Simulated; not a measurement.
# Cl_i in NaCl: formation energy and charge states

A Cl interstitial, placed in a void with 8 neighbours (Cl_i) in NaCl (Fm3̄m), in a supercell of 54 atoms, by r²SCAN, at geometries from PBEsol. Zero on the horizontal axis is the valence edge.

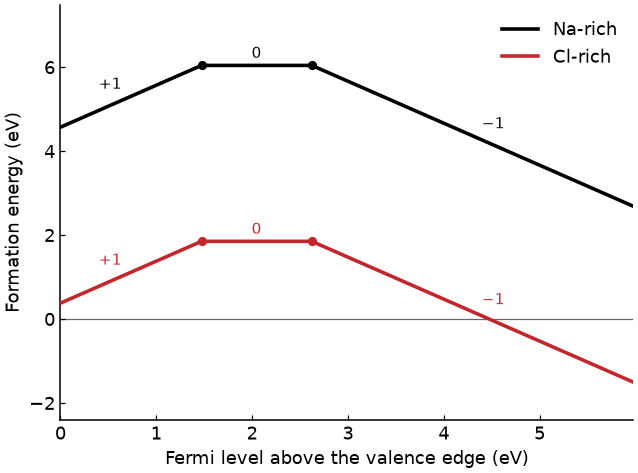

From the valence edge to the conduction edge the lowest charge state goes +1 → 0 → −1. The transition levels are ε(+1/0) = 1.47 eV and ε(0/−1) = 2.62 eV, counted from the valence edge. Going from Na-rich to Cl-rich conditions lowers all formation energies by 4.19 eV and leaves the transition levels where they are. Under Cl-rich conditions the energy falls below zero for some positions of the Fermi level, where the crystal would take up the defect by itself. Each limit is set by that element alone; where another compound of these elements is stable, the true range is narrower. Charge states from +1 to −1 were run. Only this site was run; in some charge states another one may be lower. The corrections for finite cell size reach 0.51 eV. The gap is 5.98 eV in r²SCAN, as a rule still less than the measured one.

Unless a measurement is named, the values are calculated.

Measured cost of this study's runs, whether or not they are used above, all on 4 threads of Intel Xeon 6975P-C (Granite Rapids), shared host:

| run | level | formula | atoms | charge | k-mesh | cutoff | wall time |
| --- | --- | --- | --- | --- | --- | --- | --- |
| SCF | r2SCAN | Na27Cl28 | 55 | -1 | 1×1×1 | 500 eV | 19 s |
| SCF and fields at the nuclei | r2SCAN, spin-polarised | Na27Cl28 | 55 | 0 | 1×1×1 | 500 eV | 60 s |
| SCF | r2SCAN | Na27Cl28 | 55 | +1 | 1×1×1 | 500 eV | 23 s |
| SCF and fields at the nuclei | r2SCAN, spin-polarised | Na27Cl28 | 55 | +1 | 1×1×1 | 500 eV | 58 s |
| SCF and bands | r2SCAN | NaCl | 2 | 0 | 3×3×3 | 500 eV | 0.72 s |
| place-levels (post-processing) | r2SCAN | Na27Cl28 | 55 | 0 | – | – | 0.2 s |

Each time is that of one step. Some steps read the files of earlier runs, which need not all be listed here.
